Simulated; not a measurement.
# LiAsF₆: the ⁷⁵As central transition at 9.4 and 18.8 T

LiAsF₆ (space group R3̄, No. 148). The field gradients at the nuclei come from a PBEsol calculation by the program. ⁷⁵As has spin 3/2. Drawn is its central transition under fast spinning, to second order in the quadrupolar coupling, with 0.34 ppm of broadening; dotted lines mark the isotropic shift.

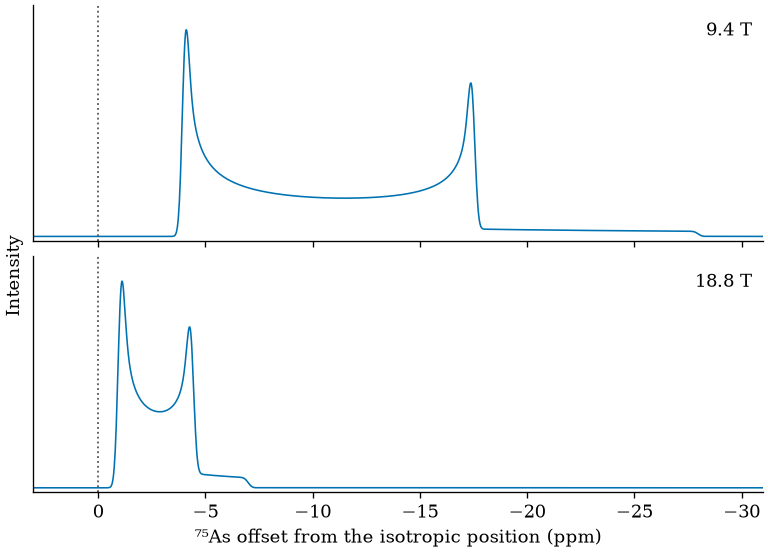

| site | neighbours | atoms in the computed cell | C_Q (MHz) | η |
| --- | --- | --- | --- | --- |
| As | six F at 1.76 Å | 1 | 1.45 | 0.00 |

One site gives one such line: its steps and horns come from crystallites in all orientations, not from several sites. The second-order effect pulls the line to the right of its isotropic position, the centre of gravity of As by 11.2 ppm at 9.4 T and by 2.8 ppm at 18.8 T. In ppm it falls with the square of the field, so the line also narrows by the same factor, 4.0. The structure is taken as given: this run doesn't tell whether it is the form that the compound takes at room conditions.

Cost of the run (SCF and fields at the nuclei, PBEsol, LiAsF6, 8 atoms, k-mesh 4×4×4, cutoff 420 eV): 2.2 s of wall time on 4 threads of Arm Neoverse V1, shared host.
